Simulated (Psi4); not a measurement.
# C4H6 (methylenecyclopropane) at M06-2X/def2-SVP

What is the energy change on altering one bond length of C4H6 (methylenecyclopropane) at M06-2X/def2-SVP? 

The results are computed with Psi4 1.11.

**Experimental background.**

NIST CCCBDB quotes, for the gas: dipole moment 0.4 D.

The runs below are set against these values where they give the same quantity.

## Step 1: The system as given

C4H6: 10 atoms, total charge 0, spin state singlet. SMILES: `C=C1CC1`. The coordinates come from a PBE0-D4/def2-TZVP relaxation.

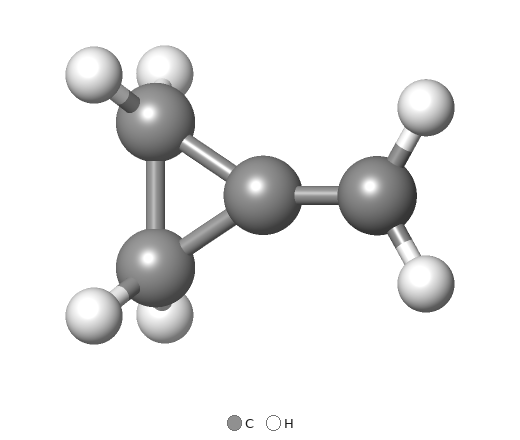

The structure, seen from a chosen angle (carbon grey, hydrogen white).

## Step 2: A single-point energy at M06-2X/def2-SVP

Contents of calc.dat:

```
memory 2.2 GB

molecule {
  C     -2.35563810     1.41599068    -1.56335153
  C     -0.50493482     0.30405693    -0.33508624
  C      1.05773640    -1.93608111     0.02736323
  C      1.42872744     0.44162900     1.62276451
  H     -3.37225406     0.44812965    -3.05735010
  H     -2.92338742     3.33536661    -1.12070208
  H      0.23081115    -3.57683581     0.93847579
  H      2.48786224    -2.37676524    -1.37500252
  H      3.10404524     1.57221434     1.27467696
  H      0.84705084     0.37227605     3.58819307
  units bohr
  symmetry c1
  no_reorient
  no_com
}

set basis def2-SVP
set puream true
set e_convergence 1e-09
set d_convergence 1e-08
set scf_type pk
set dft_radial_points 99
set dft_spherical_points 590

e, wfn = energy("m06-2x", return_wfn=True)
```

Run with:

```sh
psi4 -n 1 calc.dat calc.out
```

calc.out:

```text
[...]
  Running in c1 symmetry.
[...]
  Nuclear repulsion =  109.841328048220618
[...]
  Multiplicity = 1
[...]
  Nalpha       = 15
  Nbeta        = 15
[...]
    Number of basis functions: 86
[...]
   @RKS iter   1:  -155.56693033805686   -1.21611e-01   6.79132e-03 ADIIS/DIIS
[...]
   @RKS iter  11:  -155.76764928430970   -9.09495e-13   1.66290e-09 DIIS
[...]
    Orbital Energies [Eh]
    ---------------------
    Doubly Occupied:
       1A    -10.561022     2A    -10.557369     3A    -10.557144
       4A    -10.546326     5A     -0.959436     6A     -0.800206
       7A     -0.684744     8A     -0.603695     9A     -0.551617
      10A     -0.532854    11A     -0.500070    12A     -0.431748
      13A     -0.367470    14A     -0.348115    15A     -0.316201
[...]
  @RKS Final Energy:  -155.76764928430970
   => Energetics <=
    Nuclear Repulsion Energy =            109.8413280482206176
    One-Electron Energy =                -425.1646151433467367
    Two-Electron Energy =                 171.0492535013277120
    DFT Exchange-Correlation Energy =     -11.4936156905112519
    Empirical Dispersion Energy =           0.0000000000000000
    VV10 Nonlocal Energy =                  0.0000000000000000
    Total Energy =                       -155.7676492843096980
[...]
 Multipole Moments:
 ------------------------------------------------------------------------------------
     Multipole            Electronic (a.u.)      Nuclear  (a.u.)        Total (a.u.)
 ------------------------------------------------------------------------------------
 L = 1.  Multiply by 2.5417464519 to convert [e a0] to [Debye]
 Dipole X            :          1.9740943           -1.8705265            0.1035678
 Dipole Y            :         -1.1902775            1.1279586           -0.0623189
 Dipole Z            :          1.3103758           -1.2415691            0.0688068
 Magnitude           :                                                    0.1390838
[...]
```

It took 69 s on 1 thread of Intel Xeon at 2.60GHz (Ice Lake), shared host; peak memory 1.3 GiB.

## Step 3: The distorted shape

Contents of input.inp:

```
memory 2.2 GB

molecule mol {
  C
  C 1 1.314463
  C 2 1.458028 1 148.38186
  C 2 1.457992 1 148.42113 3 -179.97703
  H 1 1.084787 2 121.23259 4 -179.99495
  H 1 1.084785 5 117.52188 2 -179.99236
  H 3 1.4108 2 118.69945 1 -73.3782
  H 3 1.085277 7 114.39596 2 -148.15507
  H 4 1.085275 2 118.69993 1 -73.4053
  H 4 1.085274 9 114.39247 2 -148.15121
  symmetry c1
  no_reorient
  no_com
}

set {
  basis                def2-SVP
  reference            rks
  puream               true
  e_convergence        1e-09
  d_convergence        1e-08
  scf_type             pk
  dft_radial_points    99
  dft_spherical_points 590
}

e, wfn = energy('m06-2x', return_wfn=True)
oeprop(wfn, 'QUADRUPOLE', 'MAYER_INDICES', 'MULLIKEN_CHARGES')
```

Run with:

```sh
psi4 -i input.inp -o input.out -n 1
```

input.out, shortened:

```text
[...]
  Running in c1 symmetry.
[...]
  Nuclear repulsion =  108.714683600712178
[...]
  Multiplicity = 1
[...]
  Nalpha       = 15
  Nbeta        = 15
[...]
    Number of basis functions: 86
[...]
   @RKS iter   1:  -155.51188688651260   -1.90551e-01   6.95199e-03 DIIS/ADIIS
[...]
   @RKS iter  12:  -155.73054914668575   -9.66338e-13   2.52337e-09 DIIS
[...]
  @RKS Final Energy:  -155.73054914668575
   => Energetics <=
    Nuclear Repulsion Energy =            108.7146836007121777
    One-Electron Energy =                -422.9202856064698608
    Two-Electron Energy =                 169.9270941191636553
    DFT Exchange-Correlation Energy =     -11.4520412600917325
    Empirical Dispersion Energy =           0.0000000000000000
    VV10 Nonlocal Energy =                  0.0000000000000000
    Total Energy =                       -155.7305491466857461
[...]
 Multipole Moments:
 ------------------------------------------------------------------------------------
     Multipole            Electronic (a.u.)      Nuclear  (a.u.)        Total (a.u.)
 ------------------------------------------------------------------------------------
 L = 1.  Multiply by 2.5417464519 to convert [e a0] to [Debye]
 Dipole X            :          0.2755649           -0.2281290            0.0474359
 Dipole Y            :          0.1856437           -0.1268892            0.0587545
 Dipole Z            :         -0.5399450            0.6286737            0.0887287
 Magnitude           :                                                    0.1165120
 L = 2.  Multiply by 1.3450342976 to convert [e a0^2] to [Debye ang]
 Quadrupole XX       :        -32.6817110           13.9289458          -18.7527652
 Quadrupole XY       :         -1.9162741            1.8679679           -0.0483062
[...]
  Mulliken Charges: (a.u.)
   Center  Symbol    Alpha    Beta     Spin     Total
       1     C     3.03714  3.03714  0.00000 -0.07427
       2     C     3.04997  3.04997  0.00000 -0.09993
       3     C     3.08460  3.08460  0.00000 -0.16921
       4     C     3.03038  3.03038  0.00000 -0.06076
       5     H     0.47909  0.47909  0.00000  0.04182
       6     H     0.47968  0.47968  0.00000  0.04064
       7     H     0.45199  0.45199  0.00000  0.09601
       8     H     0.46136  0.46136  0.00000  0.07727
       9     H     0.46379  0.46379  0.00000  0.07242
      10     H     0.46199  0.46199  0.00000  0.07601
[...]
```

Wall time 69 s (1 thread of Intel Xeon at 2.60GHz (Ice Lake), shared host); peak memory 1.3 GiB.

## Step 4: What came out

Level: M06-2X/def2-SVP.

| quantity | value |
| --- | --- |
| first shape: total energy | -155.76765 Eh |
| first shape: dipole moment | 0.35 D |
| first shape: HOMO energy | -8.60 eV |
| first shape: LUMO energy | 1.23 eV |
| first shape: HOMO–LUMO gap | 9.84 eV |
| distorted shape: total energy | -155.73055 Eh |
| distorted shape: dipole moment | 0.30 D |
| distorted shape: HOMO energy | -8.59 eV |
| distorted shape: LUMO energy | 0.76 eV |
| distorted shape: HOMO–LUMO gap | 9.35 eV |
| energy change with the C3–H7 bond stretched from 1.085 to 1.411 Å | 1.010 eV |

With the C3–H7 bond stretched from 1.085 to 1.411 Å the energy rises by 1.01 eV (97 kJ/mol). The first shape isn't relaxed at this level, so the change isn't measured from a minimum. The measured dipole moment is 0.40 D (NIST CCCBDB); the computed value is 0.05 D (12 %) too low. Mulliken charges (distorted shape) run from -0.17 on C3 to +0.10 on H7; they depend strongly on the basis.
